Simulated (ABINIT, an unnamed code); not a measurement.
**Quasiparticle gap of BeTe (F-43m) in ABINIT**

How does a plane-wave GW calculation on BeTe (F-43m) run from the first input to the gap?

Method: PBE and many-body steps on it, plane waves, in ABINIT 10.8.3.

**Experimental background.**

- Gap 2.8 eV: absolute (indirect, Gamma to X) gap, second literature value; film (quoted from earlier experiment) (quoted in “The band structure of BeTe - a combined experimental and theoretical study”, 1997, arxiv:cond-mat/9712266).

- Gap 2.7 eV: absolute (indirect, Gamma to X) gap; bulk crystal (quoted from earlier experiment) (quoted in “The band structure of BeTe - a combined experimental and theoretical study”, 1997, arxiv:cond-mat/9712266).

This is a report of a sequence of runs, with most program output left out.

## 1. The structure

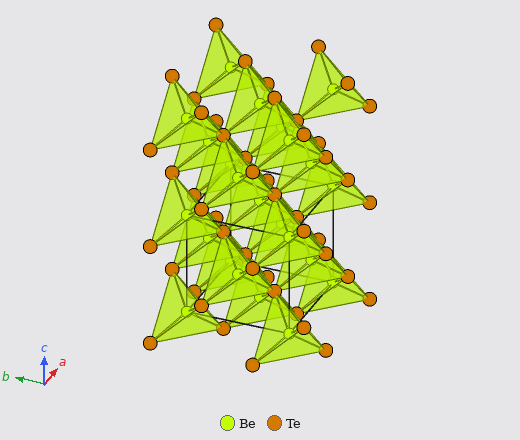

The cell as given, from a free direction (beryllium green, tellurium orange). 1×1×2 cells are drawn. This picture shows the conventional cell, with its axes. Some periodic images of atoms are drawn too.

The cell and positions are those that the Materials Project relaxed with its own functionals (PBE, PBE+U or r2SCAN), kept fixed. Spin-orbit coupling is left out unless a step names it.

## 2. Ground state

This step: ABINIT 10.8.3; DFT, PBE, plane waves, norm-conserving pseudopotentials.

The ground-state density comes first.

File run.abi:

```
acell 3*1.0 Angstrom
rprim 
  -0.000000000000 2.831458787600 2.831458787600
  2.831458787600 0.000000000000 2.831458787600
  2.831458787600 2.831458787600 0.000000000000
ntypat 2
znucl 4 52
natom 2
typat 1 2
xred 
  0.000000000000 0.000000000000 0.000000000000
  0.750000000000 0.750000000000 0.750000000000
pp_dirpath "pseudos"
pseudos "Be.upf, Te.upf"
ecut 49
ngkpt 6 6 6
nshiftk 1
shiftk 0 0 0
kptopt 1
chksymbreak 0
nband 19
occopt 1
tolvrs 1e-10
nstep 60
prtwf 0
optforces 0
optstress 0
indata_prefix "in"
outdata_prefix "out"
tmpdata_prefix "tmp"
```

Started as:

```
$ OMP_NUM_THREADS=1 mpirun -n 8 abinit run.abi > log
```

Elapsed: 15 s, on 8 MPI ranks of Arm Neoverse N1, shared host; peak memory 0.66 GiB.

This step gave:

```
total energy               : -8018.1531 eV
gap                        : 2.027 eV
k of the valence top       : 0, 0, 0
k of the conduction bottom : 0.5, 0.5, 0
least direct gap           : 3.644 eV
```

The gap is indirect, with the least direct gap 1.62 eV higher.

## 3. Bands along the symmetry lines

Levels along a band path, at the cheap level, show where the edges lie and whether the meshes to come will hold them.

File run.abi:

```
acell 3*1.0 Angstrom
rprim 
  -0.000000000000 2.831458787600 2.831458787600
  2.831458787600 0.000000000000 2.831458787600
  2.831458787600 2.831458787600 0.000000000000
ntypat 2
znucl 4 52
natom 2
typat 1 2
xred 
  0.000000000000 0.000000000000 0.000000000000
  0.750000000000 0.750000000000 0.750000000000
pp_dirpath "pseudos"
pseudos "Be.upf, Te.upf"
ecut 49
iscf -2
irdden 1
kptopt 0
nkpt 50
kpt 
  0.00000000 0.00000000 0.00000000
  -0.06250000 -0.06250000 0.00000000
  -0.12500000 -0.12500000 0.00000000
  -0.18750000 -0.18750000 0.00000000
  -0.25000000 -0.25000000 0.00000000
  -0.31250000 -0.31250000 0.00000000
  -0.37500000 -0.37500000 0.00000000
  -0.43750000 -0.43750000 0.00000000
  -0.50000000 -0.50000000 0.00000000
  -0.48437500 -0.48437500 0.03125000
  -0.46875000 -0.46875000 0.06250000
  -0.45312500 -0.45312500 0.09375000
  -0.43750000 -0.43750000 0.12500000
  -0.42187500 -0.42187500 0.15625000
  -0.40625000 -0.40625000 0.18750000
  -0.39062500 -0.39062500 0.21875000
  -0.37500000 -0.37500000 0.25000000
  -0.37500000 0.00000000 0.37500000
  -0.32812500 0.00000000 0.32812500
  -0.28125000 0.00000000 0.28125000
  -0.23437500 0.00000000 0.23437500
  -0.18750000 0.00000000 0.18750000
  -0.14062500 0.00000000 0.14062500
  -0.09375000 0.00000000 0.09375000
  -0.04687500 0.00000000 0.04687500
  0.00000000 0.00000000 0.00000000
  0.00000000 0.00000000 0.06250000
  0.00000000 0.00000000 0.12500000
  0.00000000 0.00000000 0.18750000
  0.00000000 0.00000000 0.25000000
  0.00000000 0.00000000 0.31250000
  0.00000000 0.00000000 0.37500000
  0.00000000 0.00000000 0.43750000
  -0.00000000 -0.00000000 0.50000000
  -0.06250000 -0.03125000 0.46875000
  -0.12500000 -0.06250000 0.43750000
  -0.18750000 -0.09375000 0.40625000
  -0.25000000 -0.12500000 0.37500000
  -0.31250000 -0.15625000 0.34375000
  -0.37500000 -0.18750000 0.31250000
  -0.43750000 -0.21875000 0.28125000
  -0.50000000 -0.25000000 0.25000000
  -0.50000000 -0.28125000 0.21875000
  -0.50000000 -0.31250000 0.18750000
  -0.50000000 -0.34375000 0.15625000
  -0.50000000 -0.37500000 0.12500000
  -0.50000000 -0.40625000 0.09375000
  -0.50000000 -0.43750000 0.06250000
  -0.50000000 -0.46875000 0.03125000
  -0.50000000 -0.50000000 0.00000000
istwfk *1
nband 21
nbdbuf 2
tolwfr 1e-08
nstep 40
prtwf 0
prtvol 0
indata_prefix "in"
outdata_prefix "out"
tmpdata_prefix "tmp"
```

It took 20 s on 8 MPI ranks; peak memory 0.59 GiB; 2.6 min of CPU time.

This step gave:

```yaml
gap: 2.027 eV
k_of_the_valence_top: 0, 0, 0
k_of_the_conduction_bottom: -0.5, -0.5, 0
least_direct_gap: 3.644 eV
```

The gap is 2.027 eV, as in the run before at this level.

The electronic bands at the labelled points (eV, zero at the top of the highest filled band):

```csv
point,band 11,band 12,band 13,band 14,band 15,band 16,band 17,band 18
Γ,-12.19,0.00,0.00,0.00,3.64,3.64,3.64,3.71
X,-10.42,-5.02,-2.58,-2.58,2.03,2.71,9.64,9.64
U,-10.44,-4.67,-3.78,-2.17,2.75,5.28,7.86,8.13
jump to K,-10.44,-4.67,-3.78,-2.17,2.75,5.28,7.86,8.13
Γ,-12.19,0.00,0.00,0.00,3.64,3.64,3.64,3.71
L,-10.89,-5.43,-1.10,-1.10,3.05,4.62,4.62,7.84
W,-10.39,-4.50,-3.60,-3.12,5.30,5.54,5.60,6.15
X,-10.42,-5.02,-2.58,-2.58,2.03,2.71,9.64,9.64
```

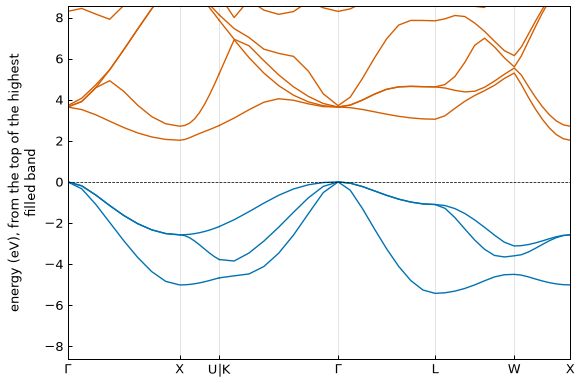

Electronic bands along the path; lines of filled and empty bands in two colours.

## 4. Empty states on the mesh, 6×6×6 mesh, 112 bands

The sums over transitions need many empty states on a uniform mesh; this step solves for them.

File run.abi:

```
acell 3*1.0 Angstrom
rprim 
  -0.000000000000 2.831458787600 2.831458787600
  2.831458787600 0.000000000000 2.831458787600
  2.831458787600 2.831458787600 0.000000000000
ntypat 2
znucl 4 52
natom 2
typat 1 2
xred 
  0.000000000000 0.000000000000 0.000000000000
  0.750000000000 0.750000000000 0.750000000000
pp_dirpath "pseudos"
pseudos "Be.upf, Te.upf"
ecut 49
ngkpt 6 6 6
nshiftk 1
shiftk 0 0 0
kptopt 1
chksymbreak 0
iscf -2
irdden 1
istwfk *1
nband 112
nbdbuf 10
tolwfr 1e-09
nstep 60
prtvol 0
indata_prefix "in"
outdata_prefix "out"
tmpdata_prefix "tmp"
```

The job ended after 55 s (8 MPI ranks; peak memory 0.7 GiB; 7.4 min of CPU time).

This step gave:

```
gap                                                           : 2.027 eV
k of the valence top                                          : 0, 0, 0
k of the conduction bottom                                    : 0.5, 0.5, 0
least direct gap                                              : 3.644 eV
k points computed                                             : 16
lowest point of the top converged band, above the valence top : 76.7690 eV
```

On this mesh the gap is 2.027 eV.

## 5. Screening, 6×6×6 mesh, 102 bands, screening to 149.7 eV

The RPA dielectric matrix is built and inverted for each q.

This step: RPA screening on PBE, plane waves, norm-conserving pseudopotentials.

Edit run.abi of step 4 so:

```diff
@@ -20,10 +20,11 @@
 chksymbreak 0
-iscf -2
-irdden 1
 istwfk *1
-nband 112
-nbdbuf 10
-tolwfr 1e-09
-nstep 60
-prtvol 0
+occopt 1
+irdwfk 1
+optdriver 3
+nband 102
+ecuteps 5.5
+inclvkb 2
+awtr 1
+symchi 1
 indata_prefix "in"
```

Elapsed: 3.7 min, on 8 MPI ranks; peak memory 2.7 GiB; 30 min of CPU time.

This step gave:

```yaml
eps_infinity_with_local_fields_on_this_mesh_along_the_program_s_q_direction: 7.333
the_same_without_local_fields: 8.483
plasma_frequency: 29.16 eV
plane_waves_in_the_screening_matrix: 169
```

Local fields lower ε∞ by 14 %.

## 6. Self-energy, 6×6×6 mesh, 102 bands, screening to 149.7 eV

The self-energy is evaluated for the states that the input lists, and the levels follow from it, in one-shot runs by the linearised quasiparticle equation.

This step: G0W0 on PBE, plane waves, norm-conserving pseudopotentials.

Edit run.abi of step 5 so:

```diff
@@ -23,8 +23,17 @@
 irdwfk 1
-optdriver 3
+optdriver 4
 nband 102
+gwcalctyp 0
+ecutsigx 49
+symsigma 1
+nkptgw 2
+kptgw 
+  0.0000000000 0.0000000000 0.0000000000
+  0.5000000000 0.5000000000 0.0000000000
+bdgw 
+  12 17
+  13 16
 ecuteps 5.5
-inclvkb 2
-awtr 1
-symchi 1
+irdscr 1
+ppmodel 1
 indata_prefix "in"
```

Wall time 13 s (8 MPI ranks); peak memory 2 GiB.

Numbers from this step:

```yaml
g0w0_gap_on_the_points_computed: 2.786 eV
starting_gap_on_the_mesh: 2.027 eV
k_of_the_valence_top: 0, 0, 0
k_of_the_conduction_bottom: 0.5, 0.5, 0
z_at_the_valence_top: 0.805
z_at_the_conduction_bottom: 0.817
least_direct_g0w0_gap_on_the_computed_points: 4.662 eV
```

The gap on the mesh goes from 2.03 eV to 2.79 eV, a correction of +0.76 eV.

Limits: finite bands, cutoff and mesh; no spin-orbit coupling. v1 is the top filled band, c1 the lowest empty one. The levels before and after the correction (eV, zero at the valence-band top of each column):

```csv
,conduction bottom,valence top
Kohn-Sham,2.03,0.00
G0W0,2.79,0.00
```

```csv
,level,energy (eV)
Kohn-Sham,Γ v3-v1,0.000
Kohn-Sham,Γ c1-c3,3.644
Kohn-Sham,(0.5 0.5 0) v2-v1,-2.578
Kohn-Sham,(0.5 0.5 0) c1,2.027
Kohn-Sham,(0.5 0.5 0) c2,2.710
G0W0,Γ v3-v1,0.000
G0W0,Γ c1-c3,4.662
G0W0,(0.5 0.5 0) v2-v1,-2.784
G0W0,(0.5 0.5 0) c1,2.786
G0W0,(0.5 0.5 0) c2,3.545
```

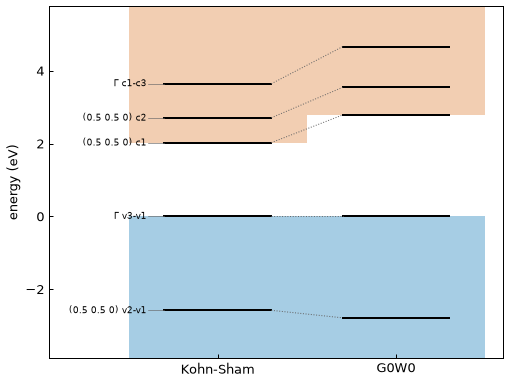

Levels before and after the correction. Shaded: valence and conduction bands.

## 7. Where the time went

Times are wall times on 8 MPI ranks of Arm Neoverse N1, shared host, good to a factor of about two.

```csv
step,time,share,memory (GiB)
ground state,15 s,5 %,0.66
bands along the symmetry lines,20 s,6 %,0.59
empty states on the mesh,55 s,17 %,0.7
screening,3.7 min,68 %,2.7
self-energy,13 s,4 %,2.0
```

## 8. Outcome

```
PBE gap              : 2.03 eV, indirect
G0W0 gap on the mesh : 2.79 eV
GW settings          : 6×6×6 mesh, 102 bands, screening to 149.7 eV, Godby-Needs plasmon pole
known limits         : not at the basis limit; no spin-orbit coupling
```

In words: G0W0 moves the gap on the mesh from 2.03 eV to 2.79 eV (+0.76 eV), with Z of 0.81 and 0.82 at the edges. Local fields lower the RPA ε∞ on this mesh from 8.48 to 7.33. Only 2 of the mesh's irreducible points were corrected, so a valley elsewhere could overtake. The dearest step here is «screening». Against experiment, by G0W0@PBE: the gap of 2.79 eV lies −0.01 eV from the measured 2.8 eV (indirect, quoted 1997); the gap of 2.79 eV lies +0.09 eV from the measured 2.7 eV (indirect, quoted 1997). The calculation has static nuclei and no excitons; a measured gap holds zero-point and thermal motion, which mostly lowers it. With atoms this heavy the missing spin-orbit coupling can matter too. Bands and cutoff are finite, so the gap is not at the basis limit. The miss can reach some tenths of an eV and take either sign; the mesh is an error of its own. In the G0W0 run levels were corrected at 2 k points alone, so a gap called «on the mesh» is the least over those, and an edge elsewhere would be missed.

[Paths, hosts, dates, memory and timing lines, banners, echoed tables and standing remarks are left out of the program output.]

[Logs are printed without paths, hosts, clocks, repeated set-up lines and the standing remarks that a program may print on its own settings, such as how far it seeks lower states.]

[Runs of the session that timed out or met a known fault of the program may be left out.]

[Hosts, paths, dates, database ids (printed as entryN), source tags and the programs' standing remarks are cut or masked in the printed files.]

[G0W0 gaps are taken among the corrected bands and points alone; a level outside them can change the order at an edge.]

[Where the unnamed code stands beside ABINIT at settings called matched, ABINIT's density can come from a denser mesh and the files from another edition; pairs whose starting gaps differed by over 0.03 eV were left out, so agreement reads better than it is.]
